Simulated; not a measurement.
**V_Al-Bi_N in AlN (F-43m), charge −1**

How does the lattice of AlN (F-43m) respond to V_Al-Bi_N at charge −1, and which states lie at the filling edge? The model is a cell of 54 host atoms with 1 site emptied and Bi put on another atom's site.

Program: an electronic-structure code. Level of theory: plane-wave PAW DFT, r2SCAN; relaxation and single points of a defect supercell at fixed charge in a uniform background. Results are calculated unless marked as measured.

## 1. Starting point

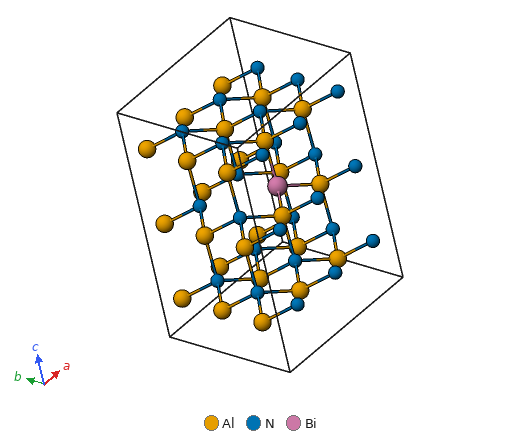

The starting structure, seen slightly off an axis (aluminium orange, nitrogen blue, bismuth pink).

The cell holds 53 atoms: 26 Al, 26 N and 1 Bi. Its edges and angles: a = 9.269 Å, b = 9.269 Å, c = 9.269 Å, α = 60.0°, β = 60.0°, γ = 60.0°. It derives from AlN (space group F-43m). Nearest the centre at fractional (0.375, 0.542, 0.708): Bi30 at 0.95 Å, Al29 at 2.38 Å, N34 at 2.38 Å, Al46 at 2.38 Å, Al25 at 2.38 Å, N18 at 2.38 Å, N35 at 2.38 Å, N28 at 3.23 Å. The cell carries charge −1.

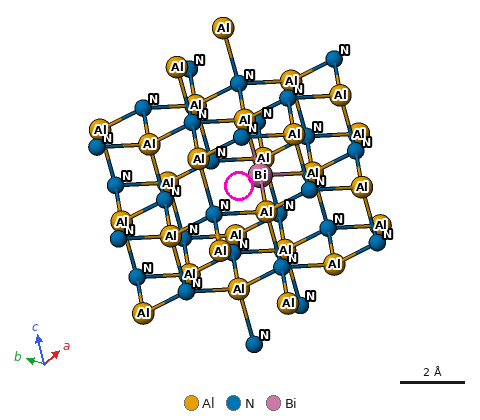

The atoms within 5 Å of the centre. A ring marks the centre wherever it is empty.

Structure file:

```xyz
53
Lattice="0.0000 6.5542 6.5542 6.5542 0.0000 6.5542 6.5542 6.5542 0.0000" Properties=species:S:1:pos:R:3 pbc="T T T"
Al    0.0000    0.0000    0.0000
N     1.0924    1.0924    1.0924
Al    2.1847    2.1847    0.0000
N     3.2771    3.2771    1.0924
Al    4.3695    4.3695    0.0000
N     5.4618    5.4618    1.0924
Al    2.1847    0.0000    2.1847
N     3.2771    1.0924    3.2771
Al    4.3695    2.1847    2.1847
N     5.4618    3.2771    3.2771
Al    6.5542    4.3695    2.1847
N     7.6466    5.4618    3.2771
Al    4.3695    0.0000    4.3695
N     5.4618    1.0924    5.4618
Al    6.5542    2.1847    4.3695
N     7.6466    3.2771    5.4618
Al    8.7389    4.3695    4.3695
N     9.8313    5.4618    5.4618
Al    0.0000    2.1847    2.1847
N     1.0924    3.2771    3.2771
Al    2.1847    4.3695    2.1847
N     3.2771    5.4618    3.2771
Al    4.3695    6.5542    2.1847
N     5.4618    7.6466    3.2771
Al    2.1847    2.1847    4.3695
N     3.2771    3.2771    5.4618
Al    4.3695    4.3695    4.3695
N     5.4618    5.4618    5.4618
Al    6.5542    6.5542    4.3695
Bi    7.6466    7.6466    5.4618
Al    4.3695    2.1847    6.5542
N     5.4618    3.2771    7.6466
Al    6.5542    4.3695    6.5542
N     7.6466    5.4618    7.6466
N     9.8313    7.6466    7.6466
Al    0.0000    4.3695    4.3695
N     1.0924    5.4618    5.4618
Al    2.1847    6.5542    4.3695
N     3.2771    7.6466    5.4618
Al    4.3695    8.7389    4.3695
N     5.4618    9.8313    5.4618
Al    2.1847    4.3695    6.5542
N     3.2771    5.4618    7.6466
Al    4.3695    6.5542    6.5542
N     5.4618    7.6466    7.6466
Al    6.5542    8.7389    6.5542
N     7.6466    9.8313    7.6466
Al    4.3695    4.3695    8.7389
N     5.4618    5.4618    9.8313
Al    6.5542    6.5542    8.7389
N     7.6466    7.6466    9.8313
Al    8.7389    8.7389    8.7389
N     9.8313    9.8313    9.8313
```

Known beforehand: the electronic dielectric constant, 4.64, and the static one, 8.51, computed on the host (DFPT, PBEsol, on the r2SCAN cell), and a cell off the functional's own equilibrium shifts the ionic part.

The cell's shortest repeat is 9.3 Å.

The run is spin-polarised, with the moment locked to 2 μB.

## 2. Geometry, r2SCAN

Each atom starts 0.05 Å or so off its site in a random direction: a symmetric start keeps its symmetry, and would miss off-centre moves and Jahn–Teller distortions. Forces are taken at one point at (¼, ¼, ¼). The cell holds 1 electron more than the neutral one, with a uniform background that keeps it neutral on the whole. The moment is locked at 2 μB to get this spin state; other moments, where tried, are runs of their own.

Contents of qm1_M2.relax/input.yaml:

```yaml
crystal:
  lattice:
    - [0.0, 2.18472995, 2.18472995]
    - [2.18472995, 0.0, 2.18472995]
    - [2.18472995, 2.18472995, 0.0]
  atoms:
    - { symbol: Al, position: [0.0, 0.0, 0.0] }
    - { symbol: "N", position: [0.25, 0.25, 0.25] }
  supercell: [3, 3, 3]
  defects: [{ vacancy: 34 }, { substitution: { at: 29, symbol: Bi } }]
total_charge: -1
basis:
  ecutwfc: 500
  xc_grid: 2
hamiltonian:
  xc: r2scan
  pseudopotentials: { kind: paw, paw: { folder: soft_1 } }
kpoints:
  mp_grid: { grid: [1, 1, 1], shift: [0.25, 0.25, 0.25] }
magnetization:
  spin_polarized: true
  initial_magnetization: 2
  spin_locking: { lock_magnetization: hard }
scf:
  occupations: { method: fixed }
  max_iter: 80
output:
  forces: true
  charged_corrections:
    epsilon: 4.64
    static_epsilon: 8.51
    defect_position: [0.375, 0.541667, 0.708333]
relax:
  f_tol: 0.02
  max_steps: 80
  random_displacement: { amplitude: 0.05, seed: 6373 }
checkpoint:
  write: "../qm1_M2.relax.run"
  compress: false
  write_wavefunctions: true
  write_every: 100000
```

Command:

```console
> dft run input.yaml --threads 4 --pin off --max-ram 7536MiB --backend cpu --events-out ev --progress --plain --runs-dir out
```

Numbers of over 12 decimals in the logs are rounded to 6 here.

Output:

```text
[... repeated set-up lines and file paths are left out, and long positions are rounded to six places ...]
Warning: This run holds its total moment fixed (magnetization.spin_locking.lock_magnetization: hard) and mixes its density by anderson or broyden (scf.mixing.algorithm, typed or taken by auto). [...]
Engine: dft, aarch64-unknown-linux-gnu
Pseudopotentials: kind: paw
Pseudopotential: Al, paw, valence charge 3, recommended cutoff 500 eV (meta_gga), soft_1/Al.paw
Pseudopotential: N, paw, valence charge 5, recommended cutoff 500 eV (meta_gga), soft_1/N.paw
Pseudopotential: Bi, paw, valence charge 15, recommended cutoff 500 eV (meta_gga), soft_1/Bi.paw
Functional definition: r2SCAN
  parameter k0 = 0.174
  parameter k1 = 0.065
  parameter a1 = 4.9479
  exchange = r2scan_x(k0 = k0, k1 = k1, a1 = a1)
  correlation = r2scan_c
Crystal: 53 atoms, lattice volume = 563.102 Å³
Basis set: ecut = 500 eV, 14331 PW (Γ), exchange–correlation on 144×144×144 points (8 copies of the dense FFT grid, shifted against one another)
Bands: 166, of which v1, the nominal top of the filled ones, is band 112 counted from 1 (111 counted from 0)
Symmetry: 1 space group operations
k-points: 1
Non-local potential: Al, projectors of the file, l = 0: 2, l = 1: 2, l = 2: 1
Non-local potential: N, projectors of the file, l = 0: 2, l = 1: 2, l = 2: 1
Non-local potential: Bi, projectors of the file, l = 0: 2, l = 1: 2, l = 2: 2, l = 3: 1
PAW form: soft (Blöchl's): semilocal exchange-correlation on the pseudo side does not see the compensation charge
PAW frozen core: Al, regenerated for the run's functional (the file was generated under x = pbe(κ = 0.804, μ = 0.219515), c = pbe(β = 0.066725))
PAW frozen core: N, regenerated for the run's functional (the file was generated under x = pbe(κ = 0.804, μ = 0.219515), c = pbe(β = 0.066725))
PAW frozen core: Bi, regenerated for the run's functional (the file was generated under x = pbe(κ = 0.804, μ = 0.219515), c = pbe(β = 0.066725))
PAW one-centre angular grid: Al, 302 points (default); XC on 160 Gauss nodes
PAW one-centre angular grid: N, 302 points (default); XC on 160 Gauss nodes
PAW one-centre angular grid: Bi, 590 points (default); XC on 160 Gauss nodes
Initial density: superposition of atomic densities (chi_scale 0.1, normalization cell, long waves kept (reshape's long-wave potential 0.24 eV rms))
Starting moments: Σ|m| = 2 μB on 53 of 53 sites
Initial wavefunctions: pseudopotential atomic-orbital guess
Functional: x = r2scan, c = r2scan; τ floored in thin density (d = 2e-4 eV/Å³)
SCF iter   1: F=—  HF=-36536.672443 eV  |F-HF|=—  |Δ(HF+E_count)|=         —  Δρ=6.42e-2 (↑6.37e-2 ↓6.42e-2)  dr2=1.11e2  dr2_τ=3.41e0  dr2_m=4.76e-1  M=2.000 μB ∫|m|=2.021 μB  β_m=1.20  ethr=3.10e-3  ⟨swp⟩=5.0  Hψ=1084  notcnv=0  defer=98
preconditioner: auto → Resta (q_TF=auto, 2.340 Å⁻¹)  ε∞=3.3  [insulator: Δε(μ)=0.251 eV  Ē_g=14.953 eV  n_scr=112 (ndim 8)  ℏωp=22.9 eV  f_vac=0.000  ε∞_Penn≈3.3]
spin=Collinear: Resta preconditioning applied to the charge; magnetization (m = ρ↑ − ρ↓) channel mixes plain (no charge-response kernel on spin).
SCF iter   2: F=—  HF=-36516.688383 eV  |F-HF|=—  |Δ(HF+E_count)|=    2.00e1  Δρ=3.40e-2 (↑3.40e-2 ↓3.40e-2)  dr2=3.18e1  dr2_τ=2.51e-1  dr2_m=2.50e-2  M=2.000 μB ∫|m|=2.200 μB  β_m=1.20  ethr=3.10e-3  ⟨swp⟩=3.0  Hψ=573  notcnv=0  defer=103  κ⁻¹=1.0e0(r=1)
SCF iter   3: F=—  HF=-36513.527522 eV  |F-HF|=—  |Δ(HF+E_count)|=    3.16e0  Δρ=1.78e-2 (↑1.78e-2 ↓1.75e-2)  dr2=4.73e0  dr2_τ=4.82e-2  dr2_m=1.09e-2  M=2.000 μB ∫|m|=2.289 μB  β_m=1.20  ethr=3.10e-3  ⟨swp⟩=3.0  Hψ=520  notcnv=0  defer=102  κ⁻¹=7.0e-2(r=2)
SCF iter   4: F=—  HF=-36514.019132 eV  |F-HF|=—  |Δ(HF+E_count)|=   4.92e-1  Δρ=1.18e-2 (↑1.13e-2 ↓1.18e-2)  dr2=1.65e0  dr2_τ=2.21e-2  dr2_m=1.40e-2  M=2.000 μB ∫|m|=2.284 μB  β_m=1.20  ethr=2.11e-3  ⟨swp⟩=2.0  Hψ=299  notcnv=0  defer=103  κ⁻¹=1.1e-2(r=3)
SCF iter   5: F=—  HF=-36514.141081 eV  |F-HF|=—  |Δ(HF+E_count)|=   1.22e-1  Δρ=5.91e-3 (↑4.17e-3 ↓5.91e-3)  dr2=5.46e-1  dr2_τ=3.77e-3  dr2_m=1.31e-2  M=2.000 μB ∫|m|=2.260 μB  β_m=1.20  ethr=7.35e-4  ⟨swp⟩=2.0  Hψ=408  notcnv=0  defer=103  κ⁻¹=1.0e-3(r=4)
SCF iter   6: F=—  HF=-36514.114122 eV  |F-HF|=—  |Δ(HF+E_count)|=   2.70e-2  Δρ=6.68e-3 (↑3.05e-3 ↓6.68e-3)  dr2=3.19e-1  dr2_τ=1.22e-2  dr2_m=7.47e-2  M=2.000 μB ∫|m|=2.260 μB  β_m=1.20  ethr=2.44e-4  ⟨swp⟩=2.0  Hψ=460  notcnv=0  defer=104  κ⁻¹=9.2e-4(r=5)
SCF iter   7: F=—  HF=-36514.187901 eV  |F-HF|=—  |Δ(HF+E_count)|=   7.38e-2  Δρ=6.22e-3 (↑1.58e-3 ↓6.22e-3)  dr2=3.63e-1  dr2_τ=6.06e-3  dr2_m=4.98e-2  M=2.000 μB ∫|m|=2.260 μB  β_m=1.20  ethr=1.43e-4  ⟨swp⟩=2.0  Hψ=464  notcnv=0  defer=104  κ⁻¹=8.2e-4(r=6)
SCF iter   8: F=—  HF=-36514.187630 eV  |F-HF|=—  |Δ(HF+E_count)|=   2.70e-4  Δρ=4.34e-3 (↑1.22e-3 ↓4.34e-3)  dr2=1.93e-1  dr2_τ=2.67e-3  dr2_m=2.27e-2  M=2.000 μB ∫|m|=2.254 μB  β_m=1.20  ethr=1.43e-4  ⟨swp⟩=2.0  Hψ=404  notcnv=0  defer=100  κ⁻¹=7.1e-5(r=7)
SCF iter   9: F=—  HF=-36514.182902 eV  |F-HF|=—  |Δ(HF+E_count)|=   4.73e-3  Δρ=1.63e-3 (↑8.21e-4 ↓1.63e-3)  dr2=2.76e-2  dr2_τ=6.39e-4  dr2_m=3.33e-3  M=2.000 μB ∫|m|=2.254 μB  β_m=1.20  ethr=8.61e-5  ⟨swp⟩=2.0  Hψ=462  notcnv=0  defer=104  κ⁻¹=3.7e-5(r=8)
SCF iter  10: F=—  HF=-36514.185378 eV  |F-HF|=—  |Δ(HF+E_count)|=   2.48e-3  Δρ=1.00e-3 (↑4.79e-4 ↓1.00e-3)  dr2=9.89e-3  dr2_τ=1.68e-4  dr2_m=1.17e-3  M=2.000 μB ∫|m|=2.255 μB  β_m=1.20  ethr=1.23e-5  ⟨swp⟩=2.0  Hψ=466  notcnv=0  defer=104  κ⁻¹=7.6e-5(r=8)
SCF iter  11: F=—  HF=-36514.185805 eV  |F-HF|=—  |Δ(HF+E_count)|=   4.27e-4  Δρ=3.65e-4 (↑3.01e-4 ↓3.65e-4)  dr2=1.79e-3  dr2_τ=2.13e-5  dr2_m=6.01e-5  M=2.000 μB ∫|m|=2.255 μB  β_m=1.20  ethr=4.42e-6  ⟨swp⟩=3.0  Hψ=427  notcnv=0  defer=104  κ⁻¹=1.8e-4(r=8)
SCF iter  12: F=—  HF=-36514.186068 eV  |F-HF|=—  |Δ(HF+E_count)|=   2.63e-4  Δρ=1.75e-4 (↑1.53e-4 ↓1.75e-4)  dr2=3.73e-4  dr2_τ=5.63e-6  dr2_m=1.19e-5  M=2.000 μB ∫|m|=2.256 μB  β_m=1.20  ethr=7.99e-7  ⟨swp⟩=2.0  Hψ=408  notcnv=0  defer=104  κ⁻¹=1.4e-4(r=8)
SCF iter  13: F=—  HF=-36514.186163 eV  |F-HF|=—  |Δ(HF+E_count)|=   9.49e-5  Δρ=9.55e-5 (↑6.26e-5 ↓9.55e-5)  dr2=1.20e-4  dr2_τ=1.41e-6  dr2_m=7.32e-6  M=2.000 μB ∫|m|=2.255 μB  β_m=1.20  ethr=1.67e-7  ⟨swp⟩=2.0  Hψ=410  notcnv=0  defer=104  κ⁻¹=1.7e-5(r=8)
SCF iter  14: F=—  HF=-36514.186180 eV  |F-HF|=—  |Δ(HF+E_count)|=   1.70e-5  Δρ=2.26e-5 (↑2.17e-5 ↓2.26e-5)  dr2=9.63e-6  dr2_τ=8.56e-8  dr2_m=3.19e-7  M=2.000 μB ∫|m|=2.254 μB  β_m=1.20  ethr=4.46e-9  ⟨swp⟩=2.5  Hψ=968  notcnv=0  κ⁻¹=5.0e-5(r=8)
[...]
SCF iter   2: F=—  HF=-36531.680430 eV  |F-HF|=—  |Δ(HF+E_count)|=   6.03e-4  Δρ=9.46e-5 (↑9.37e-5 ↓9.46e-5)  dr2=1.95e-4  dr2_τ=9.02e-7  dr2_m=4.32e-7  M=2.000 μB ∫|m|=2.264 μB  β_m=1.20  ethr=1.69e-7  ⟨swp⟩=2.0  Hψ=574  notcnv=0  defer=104  κ⁻¹=1.0e0(r=1)
SCF iter   3: F=—  HF=-36531.680407 eV  |F-HF|=—  |Δ(HF+E_count)|=   2.31e-5  Δρ=5.83e-5 (↑5.83e-5 ↓5.73e-5)  dr2=7.05e-5  dr2_τ=3.29e-7  dr2_m=8.97e-8  M=2.000 μB ∫|m|=2.265 μB  β_m=1.20  ethr=8.71e-8  ⟨swp⟩=2.0  Hψ=320  notcnv=0  defer=96  κ⁻¹=7.2e-2(r=2)
SCF iter   4: F=—  HF=-36531.680168 eV  |F-HF|=—  |Δ(HF+E_count)|=   2.38e-4  Δρ=2.19e-5 (↑2.10e-5 ↓2.19e-5)  dr2=9.36e-6  dr2_τ=6.97e-8  dr2_m=5.34e-8  M=2.000 μB ∫|m|=2.265 μB  β_m=1.20  ethr=3.15e-8  ⟨swp⟩=2.0  Hψ=400  notcnv=0  defer=96  κ⁻¹=6.5e-3(r=3)
SCF iter   5: F=—  HF=-36531.680169 eV  |F-HF|=—  |Δ(HF+E_count)|=   8.01e-7  Δρ=9.11e-6 (↑8.39e-6 ↓9.11e-6)  dr2=1.38e-6  dr2_τ=8.66e-9  dr2_m=2.95e-8  M=2.000 μB ∫|m|=2.265 μB  β_m=1.20  ethr=4.18e-9  ⟨swp⟩=2.0  Hψ=398  notcnv=0  defer=96  κ⁻¹=1.6e-3(r=4)
SCF iter   6: F=—  HF=-36531.680170 eV  |F-HF|=—  |Δ(HF+E_count)|=   2.48e-7  Δρ=5.02e-6 (↑4.84e-6 ↓5.02e-6)  dr2=4.39e-7  dr2_τ=3.03e-9  dr2_m=4.11e-9  M=2.000 μB ∫|m|=2.265 μB  β_m=1.20  ethr=6.18e-10  ⟨swp⟩=2.0  Hψ=398  notcnv=0  defer=96  κ⁻¹=4.1e-4(r=5)
SCF iter   7: F=—  HF=-36531.680170 eV  |F-HF|=—  |Δ(HF+E_count)|=   9.17e-8  Δρ=1.76e-6 (↑1.76e-6 ↓1.76e-6)  dr2=4.56e-8  dr2_τ=5.37e-10  dr2_m=1.25e-9  M=2.000 μB ∫|m|=2.265 μB  β_m=1.20  ethr=4.46e-11  ⟨swp⟩=2.0  Hψ=964  notcnv=0  κ⁻¹=4.0e-5(r=6)
SCF iter   8: F=-36531.680170 eV  HF=-36531.680170 eV  |F-HF|=5.57e-9  |Δ(HF+E_count)|=   2.33e-8  Δρ=8.64e-7 (↑8.50e-7 ↓8.64e-7)  dr2=1.14e-8  dr2_τ=1.09e-10  dr2_m=1.02e-10  M=2.000 μB ∫|m|=2.265 μB  ethr=2.04e-11  ⟨swp⟩=3.0  Hψ=788  notcnv=0
SCF 10 converged in 8 iterations: F = -36531.680170 eV  dr2 = 1.14e-8
relax step  10: F+E_penalty+E_count = -36531.68016966 eV  Δ(F+E_penalty+E_count) = -8.314e-4 eV  max|allowed force component| = 8.035e-3 eV/Å  Δτ_max = 0.0066 Å  (8 SCF iters, accepted)
NSCF: frozen V_eff on 1 k-points
the band table was solved once a step of the walk had ended and its energy, with any forces and stress, was formed, with the checks that follow a solve (1899 applications of the Hamiltonian). They found nothing against the state; [...]
iter 1 solved again at ethr=5.08e-12 eV; its pass at ethr=3.10e-3 eV (dr2=1.14e-8 eV) is discarded
SCF iter   1: F=—  HF=-36531.680170 eV  |F-HF|=—  |Δ(HF+E_count)|=         —  Δρ=8.64e-7 (↑8.50e-7 ↓8.64e-7)  dr2=1.14e-8  dr2_τ=1.09e-10  dr2_m=1.02e-10  M=2.000 μB ∫|m|=2.265 μB  β_m=1.20  ethr=5.08e-12  ⟨swp⟩=1.0  Hψ=922  notcnv=0
SCF iter   2: F=-36531.680170 eV  HF=-36531.680170 eV  |F-HF|=3.94e-9  |Δ(HF+E_count)|=   3.19e-9  Δρ=6.28e-7 (↑6.25e-7 ↓6.28e-7)  dr2=6.19e-9  dr2_τ=5.15e-11  dr2_m=9.27e-12  M=2.000 μB ∫|m|=2.265 μB  ethr=5.08e-12  ⟨swp⟩=2.0  Hψ=564  notcnv=0
SCF 11 converged in 2 iterations: F = -36531.680170 eV  dr2 = 6.19e-9
NSCF: frozen V_eff on 1 k-points
the band table was solved once a step of the walk had ended and its energy, with any forces and stress, was formed, with the checks that follow a solve (1279 applications of the Hamiltonian). They found nothing against the state; [...]
SCF converged after 2 iterations
Stability not checked: this state was not tested for a lower state beside it, because the mixer in use, unlike msr1, does not test its closes by its own steps (another_mixer; see scf.mixing.algorithm and scf.lower_state_search)
Magnetization: 2.0000 μB (113.0000 up, 111.0000 down)
Absolute magnetization: 2.2740 μB (∫|ρ↑−ρ↓|, with the PAW one-centre terms)
Spin contamination: 0.0160 ħ² per cell (⟨S²⟩ above its minimum at these occupations)
Per-site moments (μB) at R_I (Å): [(0.000116816, 0.779240), (-0.000218644, 0.780085), (-4.222635995442728e-5, 0.777645), [... 50 left out ...]
Free energy (F): -36531.680170 eV
Harris-Foulkes:  -36531.680170 eV  (|F-HF|=3.94e-9)
Internal energy: -36531.680170 eV  (E = F + TS)
E sigma→0 (E₀):  -36531.680170 eV
Fermi energy:    9.958238 (↑ 9.893745, ↓ 9.958238) eV
--- Per-component energies (eV) ---
  E_band       = 269.587191
  E_kinetic    = 4398.044155
  E_local      = -6871.680369  (includes V_loc(G=0)·N_el)
  E_nonlocal   = 1549.604123
  E_hartree    = 2598.437841
  E_xc         = -2658.221543
  E_vxc        = -3225.429445  (∫ρ·V_xc dr)
  E_paw        = -26424.402028  (= ΣΔE_a)
  E_vpaw       = -951.295577  (= ΣTr[D̂ρ^β])
  E_aug_tail   = -0.000009  (compensation charges beyond the density's cutoff)
  E_vtau       = 173.468546  (kinetic-family band-sum trace: ∫τ·v_τ [+ j·A + Jᵃ·Aᵃ] dr)
  E_ewald      = -9122.006205
  E_core_change = -1.456134  (= ΣΔE_core)
  E_smearing   = -0.000000  (= −TS)
  E_closure    = -0.000000  (closes the sum)
  E_deformation_potential = -17.474704  (in the stress; not in F)
  Σ components = -36531.680170   (vs F -36531.680170, Δ=0.00e0)
--- Forces (eV/Å), atoms counted from 1 ---
  atom   1  Al    -0.00151105     0.00165076     0.00116903
  atom   2  N      0.00153685    -0.00025866     0.00124279
  [... 10 atoms left out ...]
  atom  13  Al     0.00000084    -0.00027504    -0.00042384
  [... 4 atoms left out ...]
  atom  18  N      0.00613140    -0.00587706    -0.00022469
  [... 6 atoms left out ...]
  atom  25  Al     0.00020130     0.00652006    -0.00775676
  [... 3 atoms left out ...]
  atom  29  Al    -0.00297867    -0.00033281    -0.00546695
  atom  30  Bi     0.00093866     0.00020054     0.00261058
  atom  31  Al    -0.00445385     0.00259773     0.00421312
  [... 2 atoms left out ...]
  atom  34  N     -0.00221076    -0.00728712     0.00480825
  atom  35  N      0.00664705    -0.00274998     0.00255066
  [... 10 atoms left out ...]
  atom  46  Al    -0.00270834     0.00503391     0.00014284
  [... 5 atoms left out ...]
  atom  52  Al     0.00203119     0.00151867    -0.00473845
  [... 1 atom left out ...]
  max |Σ_I F_I| component: 1.58e-2 eV/Å
--- Charged-cell corrections in eV (Makov–Payne, q = -1.000 e, ε = 8.510) ---
  F (periodic)     = -36531.680170  (uncorrected; the corrections below are reported, never added to it)
  E_corr1          = +0.295917  (monopole, q²α_M/2εL)
  F Makov-Payne    = -36531.384253  (F + E_corr1; no measured alignment; for a localised charge, not one spread in a band: unchecked)
  no potential alignment in this run, which stands beside a crystal: run the host's input off dft write-host-input, and read the two finished runs by dft place-levels (neither reads a slab, a wire or a sheet, whose cell leaves a vacuum)
--- Band table (eV) ---
  k-point 0 ↑: bands = ["-13.6241", "-13.5642", "-13.4515", "-13.4435", [... 158 left out ...] "18.6425", "18.6542", "18.8718", "18.9403"]
  k-point 0 ↓: bands = ["-13.4767", "-13.4124", "-13.3737", "-13.3113", [... 158 left out ...] "18.6754", "18.7363", "18.9394", "18.9634"]
--- Relaxed structure (10 steps of the walk, 10 accepted, 0 SCFs on fresh bases) ---
  F+E_penalty+E_count = -36531.68016966 eV   max|allowed force component| = 8.035e-3 eV/Å
  atoms:
    - { symbol: Al, position: [0.002738, -0.005638, 0.001407] }
    - { symbol: N, position: [0.085002, 0.078822, 0.085493] }
    [... 10 atoms left out ...]
    - { symbol: Al, position: [-0.000810, 0.663378, 0.004651] }
    [... 4 atoms left out ...]
    - { symbol: N, position: [0.052057, 0.756379, 0.765024] }
    [... 6 atoms left out ...]
    - { symbol: Al, position: [0.329251, 0.329699, 0.016495] }
    [... 3 atoms left out ...]
    - { symbol: Al, position: [0.323152, 0.333286, 0.655971] }
    - { symbol: Bi, position: [0.360843, 0.572141, 0.693840] }
    - { symbol: Al, position: [0.337034, 0.666586, -0.000338] }
    [... 2 atoms left out ...]
    - { symbol: N, position: [0.432180, 0.756419, 0.384946] }
    - { symbol: N, position: [0.429623, 0.764409, 0.762381] }
    [... 10 atoms left out ...]
    - { symbol: Al, position: [0.683626, 0.329630, 0.662105] }
    [... 5 atoms left out ...]
    - { symbol: Al, position: [0.666869, 0.666588, 0.669827] }
    [... 1 atom left out ...]
```

The job ended after 3.1 min (4 threads of Arm Neoverse V1, shared host; peak memory 1.9 GiB).

(Part 1 of 2 ends here.)

[Logs are printed without paths, hosts, clocks, repeated set-up lines and the standing remarks that a program may print on its own settings, such as how far it seeks lower states.]

[Hosts, paths, dates, database ids (printed as entryN), source tags and the programs' standing remarks are cut or masked in the printed files.]

[A defect's name tells the site on which it was built; relaxed atoms can leave that site.]

[For some hosts the program warned that the k-mesh of the response run may be too coarse for force constants and the static dielectric constant; such warnings are not shown here.]
